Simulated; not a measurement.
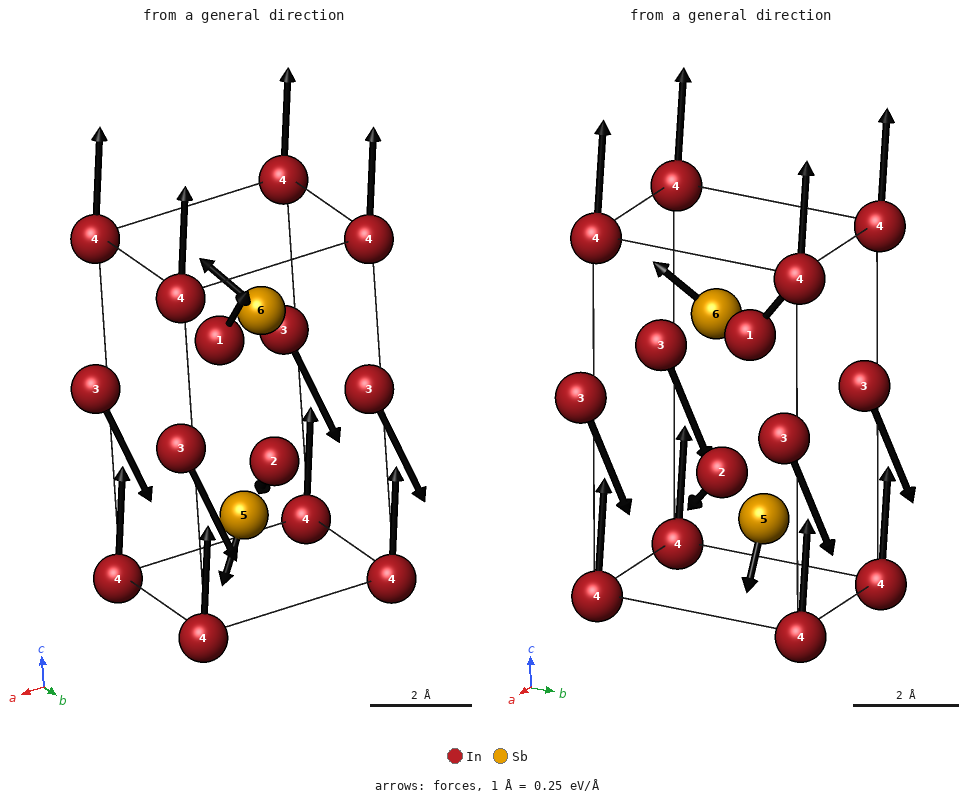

Crystal structure, spheres-only style, seen from two general directions. One cell (the run's own, in a reduced setting) is framed, with atoms on its boundary repeated. The arrows are the computed forces on the atoms.

System: In₂Sb. Run with DFT PBE, scalar-relativistic, plane waves, PAW and these settings: wavefunction cutoff 420 eV, k-points about 0.22 Å⁻¹ apart, Gaussian smearing of 0.1 eV, no spin polarisation.

### Are the atoms in equilibrium?

No. The atoms still feel forces of up to about 0.52 eV/Å, far above a usual threshold of 0.01 to 0.03 eV/Å.

### Mean force by element?

Mean magnitudes: about In 0.36 eV/Å, Sb 0.27 eV/Å.

The structure was taken from a structure listed in the Materials Project. The cell was then strained or its atoms displaced on purpose. It went into a calculation with the program.

Timing: the PBE single point behind this (6 atoms in its input) took 43 s (wall time) on one thread (processor not recorded). The program was a development build.
